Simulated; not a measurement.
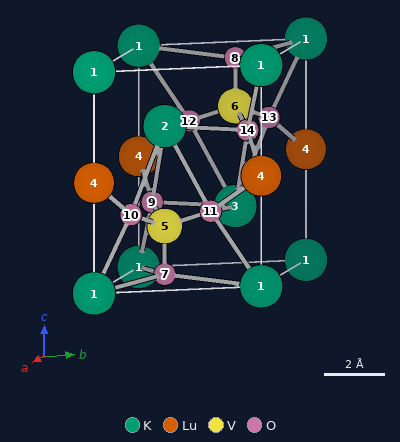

Figure 1. The starting structure (ball-and-stick view of the cell of the calculation, seen slightly off an axis; atoms are numbered from 1 in the order of the input).

Geometry relaxation, with input and output: K₃LuV₂O₈ (part 1 of 2)

The run: geometry relaxation of K₃LuV₂O₈ (P-3m1, 14 atoms in the cell). Method and program: DFT, PBE, plane-wave PAW, default files, scalar-relativistic, no spin polarisation.

The structure derives from an entry of the Crystallography Open Database. Figures and captions count atoms from 1; the log counts them from 0 in places.

### Log
```
Warning: output.stress: scf.convergence.dr2_threshold = 1e-7 eV (the SCF's general default) is looser than the 1.4e-9 eV advised for a printed stress (1e-10 eV for each atom of the cell: 14). What an SCF threshold leaves in a stress goes as its square root, and in the free energy as the threshold itself, and one threshold admits the most on a small cell: of the crystals measured, under no hybrid functional and no lock of the moments, on runs that ended without the residual-converged pass, on stresses that held no estimate of that error, the worst erred by over 100 MPa in a component at 1e-7 eV an atom and by under 5 at 1e-10. Every solve of this run answers to scf.convergence.dr2_threshold, and the tensor of one is reported: a single SCF on the reported geometry and on this run's grids (its basis.xc_grid and basis.ecutrho_ratio typed), with scf.convergence.dr2_threshold at 1.4e-9 eV or tighter, prints it and tightens no other solve. Else set scf.convergence.dr2_threshold to 1.4e-9 eV or tighter. The threshold is an SCF's pass mark: one that does not reach it within its budget of iterations ends unconverged, or closes short of it on a stop that the run arms, and scf.convergence.dr2_threshold's page says what that costs each kind of run
Lu: projections on atomic orbitals take those of the free atom [Kr 4d10] 4f14 5s2 5p6 5d1 6s2, of charge +0.00 (hamiltonian.pseudopotentials.projection_atoms); the dataset's partial waves leave at most 5.1e-5 of an orbital's norm unspanned inside its sphere
Lu: output.efg is read without spin–orbit coupling, which moves field gradients at and beside such atoms by some per cent and up to a factor of two; PAW files take it under magnetization.noncollinear and magnetization.spin_orbit
Engine: dft, aarch64-unknown-linux-gnu
Pseudopotentials: kind: paw
Pseudopotential: K, paw, valence charge 9, recommended cutoff 420 eV (normal), K.paw
Pseudopotential: Lu, paw, valence charge 25, recommended cutoff 420 eV (normal), Lu.paw
Pseudopotential: V, paw, valence charge 13, recommended cutoff 420 eV (normal), V.paw
Pseudopotential: O, paw, valence charge 6, recommended cutoff 420 eV (normal), O.paw
Functional definition: PBE
  parameter kappa = 0.804
  parameter beta = 0.06672455060314922
  exchange = pbe_x(kappa = kappa, mu = beta*pi^2/3)
  correlation = pbe_c(beta = beta)
Crystal: 14 atoms, lattice volume = 224.978 Å³
Basis set: ecut = 420 eV, 4393 PW (Γ), exchange–correlation on 80×80×108 points (8 copies of the dense FFT grid, shifted against one another)
Bands: 77, of which v1, the nominal top of the filled ones, is band 63 counted from 1 (62 counted from 0)
Symmetry: 12 space group operations
Space group: P-3m1 (ITA 164), of the structure as read, at distance tolerance 6.1e-5 Å
k-points: 9 of 48
Non-local potential: K, projectors of the file, l = 0: 3, l = 1: 2, l = 2: 2
Non-local potential: Lu, projectors of the file, l = 0: 3, l = 1: 2, l = 2: 2, l = 3: 3
Non-local potential: V, projectors of the file, l = 0: 3, l = 1: 2, l = 2: 3, l = 3: 1
Non-local potential: O, projectors of the file, l = 0: 2, l = 1: 2, l = 2: 1
PAW form: soft (Blöchl's): semilocal exchange-correlation on the pseudo side does not see the compensation charge
PAW one-centre angular grid: K, 110 points (default); XC on 64 Gauss nodes
PAW one-centre angular grid: Lu, 590 points (default); XC on 64 Gauss nodes
PAW one-centre angular grid: V, 590 points (default); XC on 64 Gauss nodes
PAW one-centre angular grid: O, 110 points (default); XC on 64 Gauss nodes
Initial density: superposition of atomic densities (neutral atoms: chi_scale 0, normalization atom), corrected by the library's trained network
Initial wavefunctions: pseudopotential atomic-orbital guess
Functional: x = pbe(κ = 0.804, μ = 0.2195149727645171), c = pbe(β = 0.06672455060314922)
SCF iter   1: F=—  HF=-29726.319506 eV  |F-HF|=—  |Δ(HF+E_count)|=         —  Δρ=2.13e-3  dr2=1.82e-2  ethr=1.77e-3  ⟨swp⟩=7.1  Hψ=3168  notcnv=0  defer=6
preconditioner: auto → Resta (q_TF=auto, 2.477 Å⁻¹)  ε∞=5.0  [insulator: Δε(μ)=3.534 eV  Ē_g=12.573 eV  σ=0.020 eV  W_gap=1.00  n_scr=52 (ndim 8)  ℏωp=25.0 eV  f_vac=0.120  D(μ)=0.00/eV (n_scr^D=0)  ε∞_Penn≈5.0]
SCF iter   2: F=—  HF=-29726.312855 eV  |F-HF|=—  |Δ(HF+E_count)|=   6.65e-3  Δρ=1.32e-3  dr2=3.05e-3  ethr=1.45e-5  ⟨swp⟩=3.0  Hψ=1466  notcnv=0  defer=90
SCF iter   3: F=—  HF=-29726.312113 eV  |F-HF|=—  |Δ(HF+E_count)|=   7.42e-4  Δρ=5.82e-4  dr2=1.07e-3  ethr=2.42e-6  ⟨swp⟩=2.0  Hψ=1021  notcnv=0  defer=90
SCF iter   4: F=—  HF=-29726.312188 eV  |F-HF|=—  |Δ(HF+E_count)|=   7.50e-5  Δρ=4.78e-4  dr2=7.20e-4  ethr=8.48e-7  ⟨swp⟩=2.0  Hψ=1181  notcnv=0  defer=90
SCF iter   5: F=—  HF=-29726.312142 eV  |F-HF|=—  |Δ(HF+E_count)|=   4.68e-5  Δρ=1.43e-4  dr2=5.73e-5  ethr=5.72e-7  ⟨swp⟩=2.0  Hψ=870  notcnv=0  defer=90
SCF iter   6: F=—  HF=-29726.312149 eV  |F-HF|=—  |Δ(HF+E_count)|=   7.29e-6  Δρ=8.00e-5  dr2=1.55e-5  ethr=4.55e-8  ⟨swp⟩=2.2  Hψ=1142  notcnv=0  defer=90
SCF iter   7: F=—  HF=-29726.312159 eV  |F-HF|=—  |Δ(HF+E_count)|=   9.64e-6  Δρ=3.85e-5  dr2=4.06e-6  ethr=7.94e-9  ⟨swp⟩=5.7  Hψ=3009  notcnv=0
SCF iter   8: F=-29726.312154 eV  HF=-29726.312154 eV  |F-HF|=2.71e-7  |Δ(HF+E_count)|=   4.17e-6  Δρ=2.08e-5  dr2=1.09e-6  ethr=3.22e-9  ⟨swp⟩=5.1  Hψ=2727  notcnv=0
SCF 1 converged in 8 iterations: F = -29726.312154 eV  dr2 = 1.09e-6
  greatest PAW one-centre occupation: 1.000 electrons in one spin orbital (limit 2), on the V atom at site 5 (counted from 0), in its partial waves of l = 0
relax step   1: F+E_penalty+E_count = -29726.31215410 eV  Δ(F+E_penalty+E_count) = +0.000e0 eV  max|allowed force component| = 8.153e-1 eV/Å  Δτ_max = 0.0000 Å  (8 SCF iters, dr2 threshold 1.00e-5 eV, accepted)
Initial density: handed on by an earlier stage of this run
Initial wavefunctions: those handed on with the density
iter 1 solved again at ethr=4.04e-4 eV; its pass at ethr=3.10e-3 eV (dr2=5.10e-1 eV) is discarded
SCF iter   1: F=—  HF=-29726.555172 eV  |F-HF|=—  |Δ(HF+E_count)|=         —  Δρ=1.30e-2  dr2=5.07e-1  ethr=4.04e-4  ⟨swp⟩=1.6  Hψ=2988  notcnv=0  defer=72
preconditioner: auto → Resta (q_TF=auto, 2.477 Å⁻¹)  ε∞=5.0  [insulator: Δε(μ)=3.302 eV  Ē_g=12.477 eV  σ=0.020 eV  W_gap=1.00  n_scr=52 (ndim 8)  ℏωp=25.0 eV  f_vac=0.117  D(μ)=0.00/eV (n_scr^D=0)  ε∞_Penn≈5.0]
SCF iter   2: F=—  HF=-29726.458615 eV  |F-HF|=—  |Δ(HF+E_count)|=   9.66e-2  Δρ=8.27e-3  dr2=1.34e-1  ethr=4.02e-4  ⟨swp⟩=2.0  Hψ=999  notcnv=0  defer=72
SCF iter   3: F=—  HF=-29726.448102 eV  |F-HF|=—  |Δ(HF+E_count)|=   1.05e-2  Δρ=7.02e-3  dr2=1.41e-1  ethr=1.07e-4  ⟨swp⟩=3.3  Hψ=1272  notcnv=0  defer=90
SCF iter   4: F=—  HF=-29726.430460 eV  |F-HF|=—  |Δ(HF+E_count)|=   1.76e-2  Δρ=2.00e-3  dr2=9.76e-3  ethr=1.07e-4  ⟨swp⟩=2.3  Hψ=977  notcnv=0  defer=90
SCF iter   5: F=—  HF=-29726.428807 eV  |F-HF|=—  |Δ(HF+E_count)|=   1.65e-3  Δρ=9.72e-4  dr2=1.97e-3  ethr=7.75e-6  ⟨swp⟩=2.0  Hψ=1204  notcnv=0  defer=90
SCF iter   6: F=—  HF=-29726.428703 eV  |F-HF|=—  |Δ(HF+E_count)|=   1.04e-4  Δρ=2.78e-4  dr2=2.18e-4  ethr=1.56e-6  ⟨swp⟩=2.1  Hψ=890  notcnv=0  defer=90
SCF iter   7: F=—  HF=-29726.428796 eV  |F-HF|=—  |Δ(HF+E_count)|=   9.27e-5  Δρ=1.41e-4  dr2=3.48e-5  ethr=3.30e-8  ⟨swp⟩=4.1  Hψ=3552  notcnv=0
SCF iter   8: F=-29726.428799 eV  HF=-29726.428815 eV  |F-HF|=1.58e-5  |Δ(HF+E_count)|=   1.89e-5  Δρ=6.71e-5  dr2=8.08e-6  ethr=2.76e-8  ⟨swp⟩=5.7  Hψ=2946  notcnv=0
SCF 2 converged in 8 iterations: F = -29726.428799 eV  dr2 = 8.08e-6
relax step   2: F+E_penalty+E_count = -29726.42879879 eV  Δ(F+E_penalty+E_count) = -1.166e-1 eV  max|allowed force component| = 8.240e-1 eV/Å  Δτ_max = 0.1669 Å  (8 SCF iters, dr2 threshold 4.15e-5 eV, accepted)
SCF iter   1: F=—  HF=-29726.462305 eV  |F-HF|=—  |Δ(HF+E_count)|=         —  Δρ=2.50e-3  dr2=2.19e-2  ethr=1.02e-4  ⟨swp⟩=5.9  Hψ=1441  notcnv=0  defer=90
preconditioner: auto → Resta (q_TF=auto, 2.477 Å⁻¹)  ε∞=5.1  [insulator: Δε(μ)=3.395 eV  Ē_g=12.416 eV  σ=0.020 eV  W_gap=1.00  n_scr=52 (ndim 8)  ℏωp=25.0 eV  f_vac=0.116  D(μ)=0.00/eV (n_scr^D=0)  ε∞_Penn≈5.1]
SCF iter   2: F=—  HF=-29726.459327 eV  |F-HF|=—  |Δ(HF+E_count)|=   2.98e-3  Δρ=2.08e-3  dr2=9.35e-3  ethr=1.73e-5  ⟨swp⟩=2.0  Hψ=1212  notcnv=0  defer=90
SCF iter   3: F=—  HF=-29726.458105 eV  |F-HF|=—  |Δ(HF+E_count)|=   1.22e-3  Δρ=8.64e-4  dr2=2.67e-3  ethr=7.42e-6  ⟨swp⟩=2.0  Hψ=1028  notcnv=0  defer=90
SCF iter   4: F=—  HF=-29726.457709 eV  |F-HF|=—  |Δ(HF+E_count)|=   3.95e-4  Δρ=4.41e-4  dr2=6.33e-4  ethr=2.12e-6  ⟨swp⟩=2.0  Hψ=1004  notcnv=0  defer=90
SCF iter   5: F=—  HF=-29726.457577 eV  |F-HF|=—  |Δ(HF+E_count)|=   1.32e-4  Δρ=1.47e-4  dr2=5.65e-5  ethr=5.02e-7  ⟨swp⟩=2.0  Hψ=1091  notcnv=0  defer=90
SCF iter   6: F=-29726.457568 eV  HF=-29726.457568 eV  |F-HF|=1.92e-7  |Δ(HF+E_count)|=   8.97e-6  Δρ=4.51e-5  dr2=6.06e-6  ethr=3.37e-8  ⟨swp⟩=5.0  Hψ=2934  notcnv=0
SCF 3 converged in 6 iterations: F = -29726.457568 eV  dr2 = 6.06e-6
relax step   3: F+E_penalty+E_count = -29726.45756793 eV  Δ(F+E_penalty+E_count) = -2.877e-2 eV  max|allowed force component| = 1.716e-1 eV/Å  Δτ_max = 0.0301 Å  (6 SCF iters, dr2 threshold 4.24e-5 eV, accepted)
SCF iter   1: F=—  HF=-29726.459542 eV  |F-HF|=—  |Δ(HF+E_count)|=         —  Δρ=4.80e-4  dr2=1.20e-3  ethr=1.28e-5  ⟨swp⟩=4.8  Hψ=1237  notcnv=0  defer=90
preconditioner: auto → Resta (q_TF=auto, 2.477 Å⁻¹)  ε∞=5.1  [insulator: Δε(μ)=3.355 eV  Ē_g=12.396 eV  σ=0.020 eV  W_gap=1.00  n_scr=52 (ndim 8)  ℏωp=25.0 eV  f_vac=0.116  D(μ)=0.00/eV (n_scr^D=0)  ε∞_Penn≈5.1]
SCF iter   2: F=—  HF=-29726.459224 eV  |F-HF|=—  |Δ(HF+E_count)|=   3.17e-4  Δρ=2.98e-4  dr2=2.17e-4  ethr=9.50e-7  ⟨swp⟩=2.6  Hψ=1161  notcnv=0  defer=90
SCF iter   3: F=—  HF=-29726.459183 eV  |F-HF|=—  |Δ(HF+E_count)|=   4.12e-5  Δρ=1.90e-4  dr2=1.50e-4  ethr=1.72e-7  ⟨swp⟩=2.0  Hψ=1001  notcnv=0  defer=90
SCF iter   4: F=—  HF=-29726.459161 eV  |F-HF|=—  |Δ(HF+E_count)|=   2.18e-5  Δρ=9.39e-5  dr2=2.30e-5  ethr=1.19e-7  ⟨swp⟩=2.0  Hψ=953  notcnv=0  defer=90
SCF iter   5: F=—  HF=-29726.459158 eV  |F-HF|=—  |Δ(HF+E_count)|=   3.38e-6  Δρ=4.43e-5  dr2=5.23e-6  ethr=1.83e-8  ⟨swp⟩=2.0  Hψ=1136  notcnv=0  defer=90
SCF iter   6: F=-29726.459157 eV  HF=-29726.459157 eV  |F-HF|=2.09e-7  |Δ(HF+E_count)|=   6.54e-7  Δρ=1.52e-5  dr2=7.18e-7  ethr=1.46e-9  ⟨swp⟩=5.1  Hψ=2994  notcnv=0
SCF 4 converged in 6 iterations: F = -29726.459157 eV  dr2 = 7.18e-7
relax step   4: F+E_penalty+E_count = -29726.45915690 eV  Δ(F+E_penalty+E_count) = -1.589e-3 eV  max|allowed force component| = 3.316e-2 eV/Å  Δτ_max = 0.0076 Å  (6 SCF iters, dr2 threshold 1.84e-6 eV, accepted)
SCF iter   1: F=—  HF=-29726.459520 eV  |F-HF|=—  |Δ(HF+E_count)|=         —  Δρ=2.97e-4  dr2=4.89e-4  ethr=2.78e-6  ⟨swp⟩=3.3  Hψ=1181  notcnv=0  defer=90
preconditioner: auto → Resta (q_TF=auto, 2.477 Å⁻¹)  ε∞=5.1  [insulator: Δε(μ)=3.355 eV  Ē_g=12.394 eV  σ=0.020 eV  W_gap=1.00  n_scr=52 (ndim 8)  ℏωp=25.0 eV  f_vac=0.116  D(μ)=0.00/eV (n_scr^D=0)  ε∞_Penn≈5.1]
SCF iter   2: F=—  HF=-29726.459445 eV  |F-HF|=—  |Δ(HF+E_count)|=   7.56e-5  Δρ=2.31e-4  dr2=1.31e-4  ethr=3.88e-7  ⟨swp⟩=2.0  Hψ=1081  notcnv=0  defer=90
SCF iter   3: F=—  HF=-29726.459424 eV  |F-HF|=—  |Δ(HF+E_count)|=   2.01e-5  Δρ=1.32e-4  dr2=7.67e-5  ethr=1.04e-7  ⟨swp⟩=2.0  Hψ=981  notcnv=0  defer=90
SCF iter   4: F=—  HF=-29726.459291 eV  |F-HF|=—  |Δ(HF+E_count)|=   1.33e-4  Δρ=7.05e-5  dr2=1.44e-5  ethr=6.09e-8  ⟨swp⟩=2.0  Hψ=970  notcnv=0  defer=90
SCF iter   5: F=—  HF=-29726.459289 eV  |F-HF|=—  |Δ(HF+E_count)|=   2.54e-6  Δρ=2.79e-5  dr2=1.67e-6  ethr=1.14e-8  ⟨swp⟩=2.0  Hψ=1130  notcnv=0  defer=90
SCF iter   6: F=—  HF=-29726.459289 eV  |F-HF|=—  |Δ(HF+E_count)|=   7.97e-8  Δρ=7.11e-6  dr2=1.19e-7  ethr=1.33e-9  ⟨swp⟩=2.0  Hψ=1085  notcnv=0  defer=90
SCF iter   7: F=-29726.459289 eV  HF=-29726.459289 eV  |F-HF|=6.95e-8  |Δ(HF+E_count)|=   8.19e-8  Δρ=4.24e-6  dr2=3.10e-8  ethr=7.94e-11  ⟨swp⟩=6.0  Hψ=3101  notcnv=0
SCF 5 converged in 7 iterations: F = -29726.459289 eV  dr2 = 3.10e-8
relax step   5: F+E_penalty+E_count = -29726.45928882 eV  Δ(F+E_penalty+E_count) = -1.319e-4 eV  max|allowed force component| = 4.986e-3 eV/Å  Δτ_max = 0.0049 Å  (7 SCF iters, accepted)
```

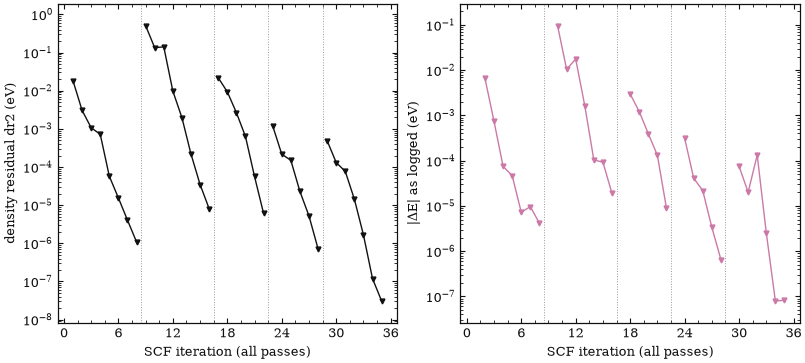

Figure 2. Convergence of the self-consistent field: density residual dr2 and size of the energy change against the SCF iteration. The dotted lines part the SCF passes of the relaxation: geometry steps, rejected trials and re-solves on a re-selected basis. The 5 passes take 6 to 8 iterations each, 35 in all.

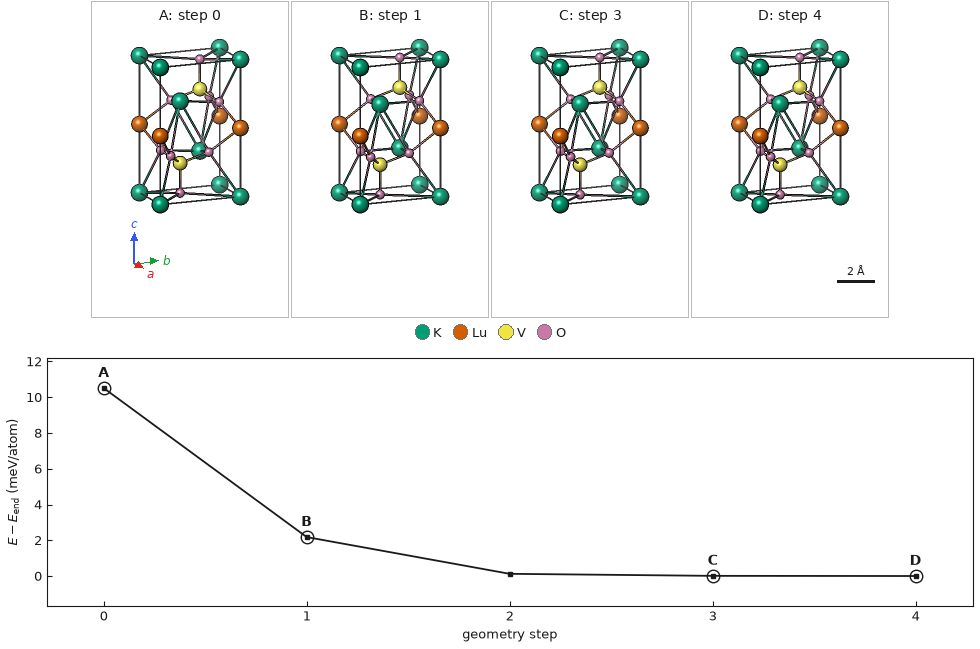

Figure 3. Frames of the relaxation (ball-and-stick view of the cell of the calculation, seen slightly off an axis) above the curves, on which the letters mark them (the first geometry is step 0 here and step 1 in the log).

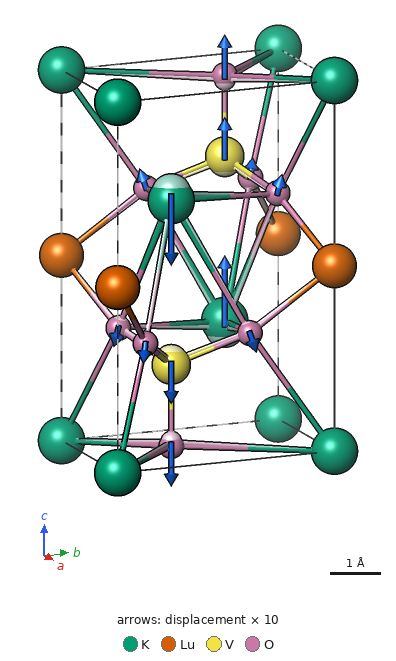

Figure 4. Start (faint) and end (solid) with the displacements as blue arrows, magnified 10 times (ball-and-stick view of the cell of the calculation, seen slightly off an axis). The largest moves, 0.15 Å, are those of K2 and K3. By element the largest moves are K 0.15 Å, O 0.09 Å, V 0.09 Å. Lu stays in place. The cell stays as it was. Among the contacts that change: K2–O10 3.274 → 3.193 Å, K2–O7 2.502 → 2.558 Å, K1–O10 3.061 → 3.014 Å, V5–O10 1.712 → 1.742 Å. Among the angles that change: K2–O12–K2 169.1° → 176.2°, K2–O12–K3 95.3° → 91.9°, K1–O12–K2 84.8° → 88.1°. The space group stays P-3m1 (No. 164). The energy falls by 10.5 meV per atom in 4 geometry steps. Largest force component: 0.82 eV/Å at the start, 0.005 eV/Å at the end. (Atoms are counted from 1 in the order of the input.)

```
NSCF: frozen V_eff on 9 k-points
the band table was solved once a step of the walk had ended and its energy, with any forces and stress, was formed, with the checks that follow a solve (3653 applications of the Hamiltonian). They found nothing against the state; the energy, forces and stress were not computed again (output.eigenvalues in the input reference)
SCF converged after 7 iterations
Free energy (F): -29726.459289 eV
Harris-Foulkes:  -29726.459289 eV  (|F-HF|=6.95e-8)
Internal energy: -29726.459289 eV  (E = F + TS)
E sigma→0 (E₀):  -29726.459289 eV
Fermi energy:    6.675645 eV
--- Per-component energies (eV) ---
  E_band       = -1053.384465
  E_kinetic    = 3257.553992
  E_local      = -17044.833264  (includes V_loc(G=0)·N_el)
  E_nonlocal   = 895.911321
  E_hartree    = 7041.591138
  E_xc         = -1478.547730
  E_vxc        = -1841.144120  (∫ρ·V_xc dr)
  E_paw        = -13202.793658  (= ΣΔE_a)
  E_vpaw       = -404.060527  (= ΣTr[D̂ρ^β])
  E_aug_tail   = 0.019921  (compensation charges beyond the density's cutoff)
  E_ewald      = -9195.361008
  E_smearing   = -0.000000  (= −TS)
  E_closure    = -0.000000  (closes the sum)
  Σ components = -29726.459289   (vs F -29726.459289, Δ=0.00e0)
--- Forces (eV/Å), atoms counted from 1 ---
  atom   1  K      0.00000000     0.00000000     0.00000000
  atom   2  K     -0.00000000     0.00000000    -0.00053217
  atom   3  K     -0.00000000    -0.00000000     0.00053217
  atom   4  Lu     0.00000000     0.00000000     0.00000000
  atom   5  V     -0.00000000    -0.00000000    -0.00201991
  atom   6  V      0.00000000     0.00000000     0.00201991
  atom   7  O     -0.00000000     0.00000000     0.00498613
  atom   8  O     -0.00000000    -0.00000000    -0.00498613
  atom   9  O      0.00426075     0.00245995    -0.00104790
  atom  10  O     -0.00426075     0.00245995    -0.00104790
  atom  11  O      0.00000000    -0.00491989    -0.00104790
  atom  12  O     -0.00000000     0.00491989     0.00104790
  atom  13  O      0.00426075    -0.00245995     0.00104790
  atom  14  O     -0.00426075    -0.00245995     0.00104790
  max |Σ_I F_I| component: 1.30e-18 eV/Å
--- Stress (GPa, compression-positive) ---
        2.324335      -0.000000       0.000000
        0.000000       2.324335       0.000000
        0.000000      -0.000000       1.175184
  P = ⅓ Tr σ = 1.9413 GPa (19.413 kbar)
```

Run time: the run behind this (14 atoms in its input) took 78 s (wall time) on one thread of Arm Neoverse V1, with a peak memory of 0.62 GiB. Launch command: `dft run input.yaml --threads 1 --pin off --max-ram 3072MiB --backend cpu --events-out ev --progress --plain --runs-dir out`. The host was shared, so the time is rough. The program was a development build.
